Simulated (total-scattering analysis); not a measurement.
# Isotope substitution in Li⁺ TFSI⁻ in tetrahydrofuran and diglyme

792 atoms of Li⁺ TFSI⁻ in tetrahydrofuran and diglyme at 350 K were simulated by classical molecular dynamics, Joung-Cheatham ions (J. Phys. Chem. B 112, 9020 (2008)); MMFF94 bonds, angles, torsions, charges and radii (Halgren, J. Comput. Chem. 17, 490 (1996)) in harmonic and 12-6 forms; charges of ions scaled by 0.8. The density is 1.17 g/cm³, the mean pressure 0.1 GPa at fixed volume. All curves are averages over 8.0 ps. F(Q) was worked out twice from the same atoms, with all H as ²H and as ¹H.

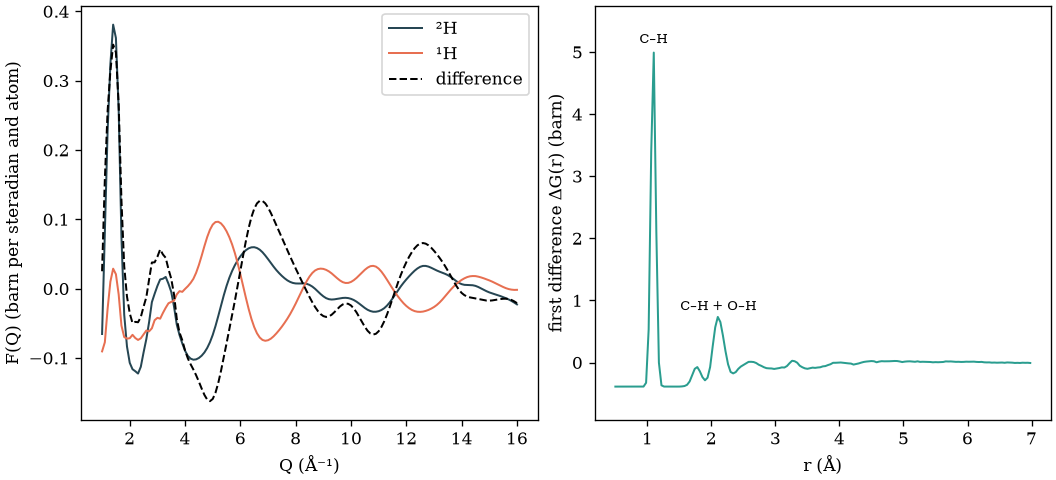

²H scatters neutrons with a length of 6.67 fm, ¹H with −3.74 fm. All other atoms scatter as before, so in the difference of the two F(Q) every pair without H cancels. The right panel shows the same difference by distance, taken straight from the pair functions: a peak at 1.09 Å for C–H and one at 2.11 Å for C–H and O–H (two bonds apart in a molecule). The negative length of ¹H turns the waves of its pairs with other elements upside down.

The run (LAMMPS, dynamics of 48300 steps in all, LiH44C22S2NO12F6, 792 atoms) took 2.1 min on 1 thread of Arm Neoverse V2, shared host.

[The MMFF94 radii named for the starting cell were scaled by 0.96; in molecules described by MMFF94, hydrogen bound to N, O or S took a small fixed 12-6 site in their place.]
